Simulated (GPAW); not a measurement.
# Cost against accuracy in the optics of InP, part 2 of 2

How far do the settings move the optical read-outs of InP? The cell comes from an older database entry, whose edges can differ from later determinations, mostly by under a per cent.

GPAW 26.7.0; DFT, LDA, plane-wave PAW (GPAW data sets), scalar-relativistic, RPA, optical limit.

So far. Step 7 (Scissors of 1.6 eV): ε∞ goes from 16.9 to 9.40, at about the same cost with the bands' step included (this step alone took 22 s, against 22 s).

The database entry behind the starting cell differs from later determinations by our own check (0.1 to 0.3 % short, probably kX units), so it need not match the best structure at ambient conditions.

### 8. Scissors of 2 eV

Input file df.py:

```python
from gpaw.response.df import DielectricFunction

df = DielectricFunction('full.gpw', frequencies={'type': 'nonlinear', 'domega0': 0.03, 'omega2': 8},
                        ecut=50,
                        eta=0.15,
                        nbands=47,
                        eshift=2.0,
                        txt='df.txt')
for direction in ['x']:
    df.get_dielectric_function(xc='RPA', direction=direction, filename=f'df_{direction}.csv')
```

On the command line:

```bash
> OMP_NUM_THREADS=1 python df.py
```

What it wrote:

```text
Using integrator: PointIntegrator
NonLinearFrequencyDescriptor(from 0.000 to 57.067 eV, 482 points)
Nonperiodic BCs:  [False False False]
Using integrator: PointIntegrator
NonLinearFrequencyDescriptor(from 0.000 to 57.067 eV, 482 points)
Nonperiodic BCs:  [False False False]

Calculating chi0 body with:
    Ground state adapter containing:
    Number of spins: 1
    Number of kpoints: 1000
    Number of irreducible kpoints: 47
    Number of completely occupied states: 9
    Number of partially occupied states: 9

    Linear response parametrization:
    q_c: [0.0, 0.0, 0.0]
[...]
Calculating chi0 optical extensions with:
    Ground state adapter containing:
    Number of spins: 1
    Number of kpoints: 1000
    Number of irreducible kpoints: 47
    Number of completely occupied states: 9
    Number of partially occupied states: 9

    Linear response parametrization:
    Number of frequency points: 482
    Planewave cutoff: 50.0
    Number of bands: 47
    Number of planewaves: 51
    Broadening (eta): 0.15
Integrating chi0 head and wings.

Symmetries of q_c:
    Direct symmetries (Uq -> q): 24
    Indirect symmetries (TUq -> q): 24
In total 48 allowed symmetries.

47 groups of equivalent kpoints. 95.3% reduction.

Integral kind: spectral function wings
```

It took 22 s on 1 thread of Arm Neoverse N1, shared host; peak memory 0.28 GiB.

This step gave:

- electronic dielectric constant ε∞, mean over x, y and z (by symmetry where fewer were run): 8.691
- main peak of Im epsilon, first axis: 6.115 eV

The Im ε has structure finer than the step of the table below, so its rows give means over 0.5 eV, whole bins alone (the curve runs from 0 to 14.0 eV). Peaks (eV: height): base run 0.49: 9.78, 2.24: 10.5, 4.11: 21.3, 4.93: 14.4; scissors of 2 eV 2.47: 10.2, 4.24: 10.7, 6.12: 21.5, 6.93: 14.6.

The runs together. Im ε against photon energy; means over each step:

| photon energy (eV) | base run | scissors of 2 eV |
| --- | --- | --- |
| 0.5 | 6.16 | 0.0661 |
| 1.0 | 1.78 | 0.158 |
| 1.5 | 4.04 | 0.356 |
| 2.0 | 7.27 | 1.35 |
| 2.5 | 8.21 | 6.54 |
| 3.0 | 9.57 | 1.99 |
| 3.5 | 8.54 | 4.19 |
| 4.0 | 17.1 | 7.41 |
| 4.5 | 10.6 | 8.34 |
| 5.0 | 12.2 | 9.70 |
| 5.5 | 7.91 | 8.68 |
| 6.0 | 5.89 | 17.3 |
| 6.5 | 5.13 | 10.7 |
| 7.0 | 3.90 | 12.4 |
| 7.5 | 3.08 | 8.04 |
| 8.0 | 2.37 | 6.02 |
| 8.5 | 2.03 | 5.25 |
| 9.0 | 1.78 | 4.01 |
| 9.5 | 1.46 | 3.18 |
| 10.0 | 1.23 | 2.45 |
| 10.5 | 1.04 | 2.10 |
| 11.0 | 0.811 | 1.85 |
| 11.5 | 0.702 | 1.52 |
| 12.0 | 0.566 | 1.28 |
| 12.5 | 0.542 | 1.08 |
| 13.0 | 0.498 | 0.850 |
| 13.5 | 0.466 | 0.734 |

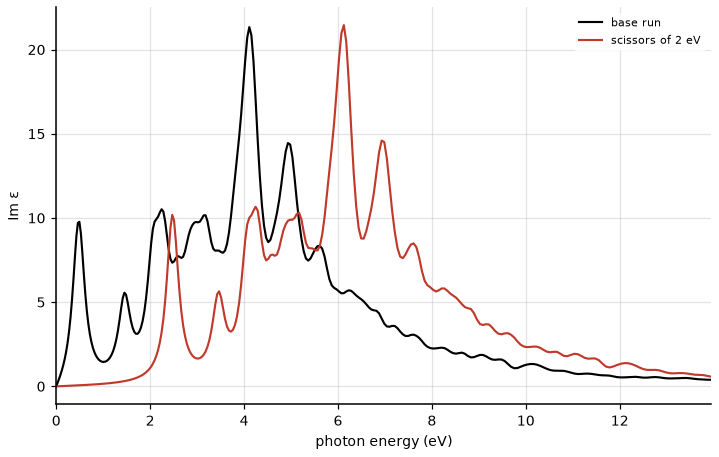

Im ε, plotted against photon energy.

ε∞ goes from 16.9 to 8.69, at about the same cost with the bands' step included (this step alone took 22 s, against 22 s).

### 9. The ladder

Times include the step that made the bands; memory is that of the last step alone.

Times are for 1 thread of Arm Neoverse N1, shared host. The series side by side:

| no. | run | electronic dielectric constant ε∞, mean over x, y and z (by symmetry where fewer were run) | time | memory (GiB) |
| --- | --- | --- | --- | --- |
| 1 | dielectric function, RPA | 16.86 | 2.9 min | 0.28 |
| 2 | scissors of 0.4 eV | 13.38 | 2.9 min | 0.28 |
| 3 | scissors of 0.8 eV | 11.52 | 2.9 min | 0.28 |
| 4 | scissors of 1.2 eV | 10.30 | 2.9 min | 0.28 |
| 5 | scissors of 1.6 eV | 9.398 | 2.9 min | 0.28 |
| 6 | scissors of 2 eV | 8.691 | 2.9 min | 0.28 |

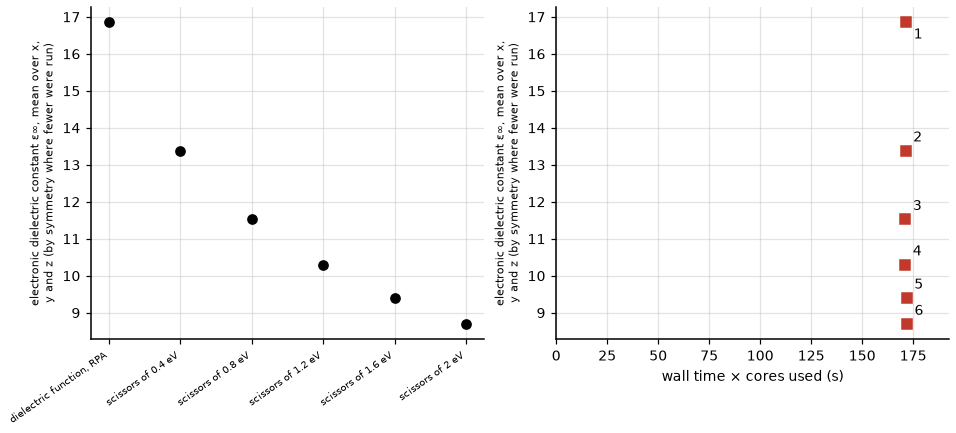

The series as plots; the last panel sets the first result against cost, with the runs numbered as in the table.

### 10. Results

| Item | Value |
| --- | --- |
| electronic dielectric constant ε∞, mean over x, y and z (by symmetry where fewer were run) (RPA) | 16.9 |

**Reading.** ε∞ moves most in “scissors of 2 eV” (-48 %), “scissors of 1.6 eV” (-44 %) and “scissors of 1.2 eV” (-39 %). On the mesh the gap is 0.48 eV and the least direct gap 0.48 eV. Across the runs of step 9 the electronic dielectric constant ε∞, mean over x, y and z (by symmetry where fewer were run) runs from 8.69 (scissors of 2 eV) to 16.9 (dielectric function, RPA). Excitons and phonon-assisted transitions are missing; LDA gaps are as a rule too small, which pulls the onset down and ε∞ up. Spin-orbit coupling is left out although heavy atoms are present. In the base run the sum runs over mesh points 0.19 Å⁻¹ apart with no interpolation, so peaks are partly noise of the mesh; over so small a direct gap single mesh points weigh heavily, so ε∞, n and their changes from run to run can be far off.

[Machine, clock and banner lines and Python warnings are left out of the logs.]

[Logs are printed without paths, hosts, clocks, repeated set-up lines and the standing remarks that a program may print on its own settings, such as how far it seeks lower states.]

[Hosts, paths, dates, database ids (printed as entryN), source tags and the programs' standing remarks are cut or masked in the printed files.]
